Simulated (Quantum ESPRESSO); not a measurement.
# MnCO3: parallel and opposed starts, part 2 of 2

Wanted: the moments of MnCO3 and the energy of each order that was tried.

Quantum ESPRESSO 7.5; LDA; plane waves with GBRV 1.5 LDA potentials, no spin-orbit coupling.

So far, absolute magnetization (μB): step 2 (run 1 (ferro ++)) 10.

## Step 3: Start 2: antiferro +−

The input, pw.in:

```
&CONTROL
  calculation = 'scf'
  prefix = 'pwscf'
  outdir = './tmp'
  pseudo_dir = './pseudo'
  disk_io = 'nowf'
/
&SYSTEM
  ibrav = 0
  celldm(1) = 8
  nat = 10
  ntyp = 4
  ecutwfc = 40
  ecutrho = 280
  nbnd = 50
  occupations = 'smearing'
  smearing = 'fd'
  degauss = 0.00367493
  nspin = 2
  starting_magnetization(1) = 0.3
  starting_magnetization(2) = -0.3
  starting_magnetization(3) = 0
  starting_magnetization(4) = 0
/
&ELECTRONS
  conv_thr = 2d-08
  electron_maxstep = 150
  mixing_beta = 0.3
/
ATOMIC_SPECIES
Mn1    54.9380 mn_lda_v1.5.uspp.F.UPF
Mn2    54.9380 mn_lda_v1.5.uspp.F.UPF
C      12.0110 c_lda_v1.2.uspp.F.UPF
O      15.9990 o_lda_v1.2.uspp.F.UPF
CELL_PARAMETERS alat
   0.5642953246049    0.3257960575594    1.2210413062477
  -0.5642953246049    0.3257960575594    1.2210413062477
   0.0000000000000   -0.6515921151189    1.2210413062477
ATOMIC_POSITIONS crystal
Mn1     0.9898762800    0.9898762800    0.9898762800
Mn2     0.4898762800    0.4898762800    0.4898762800
C       0.7403212100    0.7403212100    0.7403212100
C       0.2403212100    0.2403212100    0.2403212100
O       0.2410439500    0.5101445800    0.9694996900
O       0.9694996900    0.2410439500    0.5101445800
O       0.5101445800    0.9694996900    0.2410439500
O       0.4694996900    0.0101445800    0.7410439500
O       0.0101445800    0.7410439500    0.4694996900
O       0.7410439500    0.4694996900    0.0101445800
K_POINTS automatic
6 6 6 0 0 0
```

On the command line:

```
$ OMP_NUM_THREADS=1 mpirun -n 4 pw.x -nk 4 -in pw.in > pw.out
```

The program printed:

```text
[banner, memory and clock lines left out]
Program PWSCF v.7.5 starts

     Message from routine setup:
     using ibrav=0 with symmetry is DISCOURAGED, use correct ibrav instead

     bravais-lattice index     =            0
     lattice parameter (alat)  =       8.0000  a.u.
     unit-cell volume          =     689.6105 (a.u.)^3
     number of atoms/cell      =           10
     number of atomic types    =            4
     number of electrons       =        74.00
     number of Kohn-Sham states=           50
     kinetic-energy cutoff     =      40.0000  Ry
     charge density cutoff     =     280.0000  Ry
     scf convergence threshold =      2.0E-08
     mixing beta               =       0.3000
     number of iterations used =            8  plain     mixing
     Exchange-correlation= SLA  PZ   NOGX NOGC
                           (   1   1   0   0   0   0   0)

     celldm(1)=   8.000000  celldm(2)=   0.000000  celldm(3)=   0.000000
     celldm(4)=   0.000000  celldm(5)=   0.000000  celldm(6)=   0.000000

     crystal axes: (cart. coord. in units of alat)
               a(1) = (   0.564295   0.325796   1.221041 )
               a(2) = (  -0.564295   0.325796   1.221041 )
               a(3) = (   0.000000  -0.651592   1.221041 )

     reciprocal axes: (cart. coord. in units 2 pi/alat)
               b(1) = (  0.886061  0.511567  0.272991 )
               b(2) = ( -0.886061  0.511567  0.272991 )
               b(3) = (  0.000000 -1.023135  0.272991 )

     PseudoPot. # 1 for Mn read from file:
     mn_lda_v1.5.uspp.F.UPF
     Pseudo is Ultrasoft + core correction, Zval = 15.0

     PseudoPot. # 2 for Mn read from file:
     mn_lda_v1.5.uspp.F.UPF
     Pseudo is Ultrasoft + core correction, Zval = 15.0

     PseudoPot. # 3 for C  read from file:
     c_lda_v1.2.uspp.F.UPF
     Pseudo is Ultrasoft + core correction, Zval =  4.0

     PseudoPot. # 4 for O  read from file:
     o_lda_v1.2.uspp.F.UPF
     Pseudo is Ultrasoft + core correction, Zval =  6.0

     atomic species   valence    mass     pseudopotential
     Mn1              15.00    54.93800     Mn( 1.00)
     Mn2              15.00    54.93800     Mn( 1.00)
     C                 4.00    12.01100     C ( 1.00)
     O                 6.00    15.99900     O ( 1.00)

     Starting magnetic structure
     atomic species   magnetization
     Mn1             0.300
     Mn2            -0.300
     C               0.000
     O               0.000

      3 Sym. Ops. (no inversion) found

   Cartesian axes

     site n.     atom                  positions (alat units)
         1        Mn1    tau(   1) = (  -0.0000000  -0.0000000   3.6260395  )
         2        Mn2    tau(   2) = (   0.0000000  -0.0000000   1.7944775  )
         3        C      tau(   3) = (  -0.0000000  -0.0000000   2.7118883  )
         4        C      tau(   4) = (  -0.0000000  -0.0000000   0.8803264  )
         5        O      tau(   5) = (  -0.1518522  -0.3869841   2.1010314  )
         6        O      tau(   6) = (   0.4110642   0.0619842   2.1010314  )
         7        O      tau(   7) = (  -0.2592119   0.3249999   2.1010314  )
         8        O      tau(   8) = (   0.2592119  -0.3265922   1.4905107  )
         9        O      tau(   9) = (  -0.4124431  -0.0611880   1.4905107  )
        10        O      tau(  10) = (   0.1532312   0.3877802   1.4905107  )

     number of k points=    40  Fermi-Dirac smearing, width (Ry)=  0.0037
                       cart. coord. in units 2pi/alat
        k(    1) = (   0.0000000   0.0000000   0.0000000), wk =   0.0046296
        k(    2) = (   0.0000000  -0.1705225   0.0454985), wk =   0.0277778
        k(    3) = (   0.0000000  -0.3410450   0.0909970), wk =   0.0277778
        k(    4) = (   0.0000000   0.5115675  -0.1364955), wk =   0.0138889
        k(    5) = (  -0.1476768  -0.0852612   0.0909970), wk =   0.0277778
        [... 35 further k-points ...]

     Dense  grid:    54509 G-vectors     FFT dimensions: (  60,  60,  60)

     Smooth grid:    23535 G-vectors     FFT dimensions: (  45,  45,  45)

     Check: negative core charge=   -0.000031
     Generating pointlists ...
     new r_m :   0.2128 (alat units)  1.7028 (a.u.) for type    1
     new r_m :   0.2128 (alat units)  1.7028 (a.u.) for type    2
     new r_m :   0.1258 (alat units)  1.0068 (a.u.) for type    3
     new r_m :   0.1258 (alat units)  1.0068 (a.u.) for type    4

     Initial potential from superposition of free atoms

     starting charge      72.9998, renormalised to      74.0000
     Starting wfcs are   58 randomized atomic wfcs

     Self-consistent Calculation

     iteration #  1     ecut=    40.00 Ry     beta= 0.30
     Davidson diagonalization with overlap
     ethr =  1.00E-02,  avg # of iterations =  3.0

     total energy              =    -639.08080726 Ry
     estimated scf accuracy    <       1.18990570 Ry

     total magnetization       =     0.00 Bohr mag/cell
     absolute magnetization    =     9.48 Bohr mag/cell

     iteration #  2     ecut=    40.00 Ry     beta= 0.30
     Davidson diagonalization with overlap
     ethr =  1.61E-03,  avg # of iterations =  2.0

     total energy              =    -639.25762504 Ry
     estimated scf accuracy    <       0.08570339 Ry

     total magnetization       =     0.00 Bohr mag/cell
     absolute magnetization    =     9.37 Bohr mag/cell

     [... further iterations left out ...]

     iteration # 11     ecut=    40.00 Ry     beta= 0.30
     Davidson diagonalization with overlap
     ethr =  1.82E-10,  avg # of iterations =  3.0

     negative rho (up, down):  6.775E-05 6.775E-05

     total energy              =    -639.26235667 Ry
     estimated scf accuracy    <       0.00000003 Ry

     total magnetization       =     0.00 Bohr mag/cell
     absolute magnetization    =     9.41 Bohr mag/cell

     iteration # 12     ecut=    40.00 Ry     beta= 0.30
     Davidson diagonalization with overlap
     ethr =  3.66E-11,  avg # of iterations =  3.0

     negative rho (up, down):  6.752E-05 6.751E-05

     Magnetic moment per site  (integrated on atomic sphere of radius R)
     atom   1 (R=0.213)  charge= 12.4942  magn=  4.1217
     atom   2 (R=0.213)  charge= 12.4942  magn= -4.1217
     atom   3 (R=0.126)  charge=  1.3137  magn=  0.0001
     atom   4 (R=0.126)  charge=  1.3137  magn= -0.0001
     atom   5 (R=0.126)  charge=  3.3130  magn=  0.0002
     atom   6 (R=0.126)  charge=  3.3130  magn=  0.0002
     atom   7 (R=0.126)  charge=  3.3130  magn=  0.0002
     atom   8 (R=0.126)  charge=  3.3130  magn= -0.0002
     atom   9 (R=0.126)  charge=  3.3130  magn= -0.0002
     atom  10 (R=0.126)  charge=  3.3130  magn= -0.0002

     End of self-consistent calculation

     [... lines left out ...]
     the Fermi energy is     8.8687 ev

!    total energy              =    -639.26235668 Ry
     estimated scf accuracy    <          1.5E-09 Ry
     smearing contrib. (-TS)   =      -0.00000000 Ry
     internal energy E=F+TS    =    -639.26235668 Ry

     The total energy is F=E-TS. E is the sum of the following terms:
     one-electron contribution =    -326.99946172 Ry
     hartree contribution      =     198.12243738 Ry
     xc contribution           =    -103.18483957 Ry
     ewald contribution        =    -407.20049276 Ry

     total magnetization       =    -0.00 Bohr mag/cell
     absolute magnetization    =     9.41 Bohr mag/cell

     convergence has been achieved in  12 iterations
```

Wall time 1.7 min (4 MPI ranks of Arm Neoverse V1, shared host); peak memory 0.72 GiB.

Spin moment in the atom's sphere by atom:

```tsv
atom	spin moment in the atom's sphere (μB)
Mn1	4.12
Mn2	-4.12
C3	0.00
C4	0.00
O5	0.00
O6	0.00
O7	0.00
O8	0.00
O9	0.00
O10	0.00
```

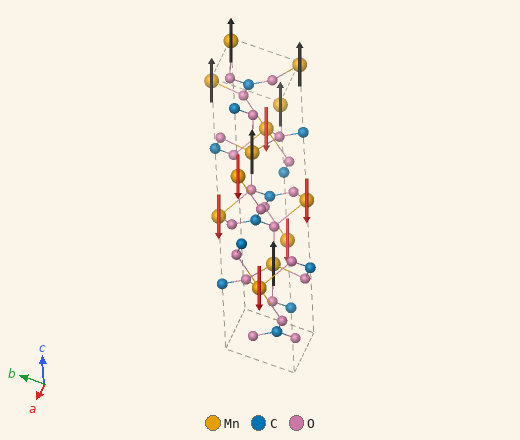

Spin moment in the atom's sphere as arrows, the longest 4.12 μB. Up and down stand for the sign. Arrows give size and sign along the axis of quantisation, drawn up and down the page. The two directions have two colours. Bonds to atoms that aren't drawn are left out. Some periodic images of atoms are drawn too.

Numbers from this step:

| Property | Result |
| --- | --- |
| smearing term TS | 2.02e-9 eV |
| magnetization | 0 μB |
| absolute magnetization | 9.411 μB |
| final state | antiferromagnetic |

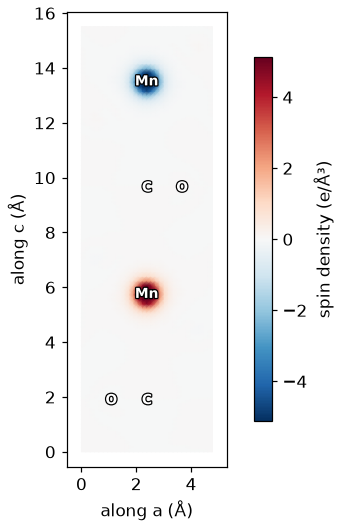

Spin density in the ac plane of the conventional cell at fractional y = 0.000, with atoms of Mn and C and O within 0.2 Å of it. The map starts off the cell's origin, so that atoms lie inside it.

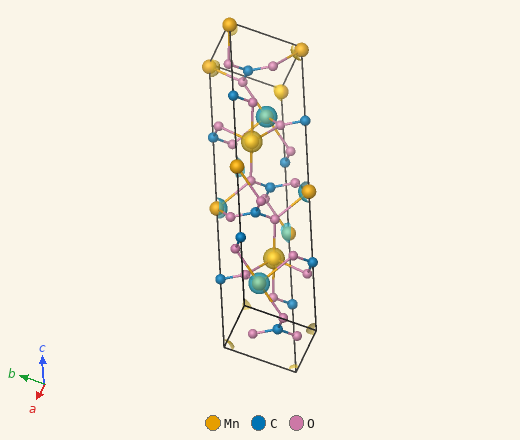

Surfaces of spin density = ±1.8 e/Å³, which hold about 50 % of the integral of its size. The two colours are the two signs. Bonds to atoms that aren't drawn are left out.

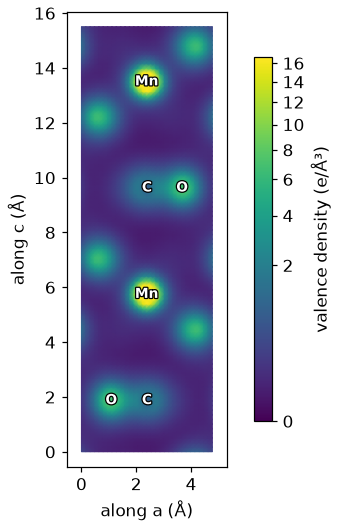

Valence density in the ac plane of the conventional cell at fractional y = 0.000, with atoms of Mn and C and O within 0.2 Å of it. It is the smooth field of the valence electrons, not physical close to the nuclei. The map starts off the cell's origin, so that atoms lie inside it. The colour scale is stretched toward low values.

## Step 4: Energies of the orders

An order is kept where moments of 0.15 μB or more survive with the typed signs; meshes match where a doubled cell samples the same k points as the first cell.

Orders:

```tsv
start	final state	typed order kept	energy over the lowest (meV a seeded atom)	largest site moment (μB)	net moment (μB a cell of the first run)	mesh matched	CPU time (s)
ferro ++	ferromagnetic	yes	53.27	4.165	10	yes	352.9
antiferro +-	antiferromagnetic	yes	0	4.122	0	yes	407
```

## Step 5: Outcome

```json
{
  "lowest state found": "antiferromagnetic (from antiferro +-)",
  "largest site moment": "4.12 μB",
  "next state with moments": "ferromagnetic, 53.3 meV a seeded atom higher"
}
```

What this shows: Only these 2 starts were compared; other wavevectors, canted and longer-period orders were not. No Hubbard term acts here. In such compounds local and semilocal functionals without one often delocalise the d electrons, and can shrink or lose moments and miss the size, sign and order of the couplings.

[Logs and program files are shortened in this print: banners, set-up blocks, solver, clock and traceback lines can be left out without a mark of their own.]

[Logs are printed without paths, hosts, clocks, repeated set-up lines and the standing remarks that a program may print on its own settings, such as how far it seeks lower states.]

[Hosts, paths, dates, database ids (printed as entryN), source tags and the programs' standing remarks are cut or masked in the printed files.]

[Where a cell is said to come from a database of computed structures, the database is the Materials Project.]
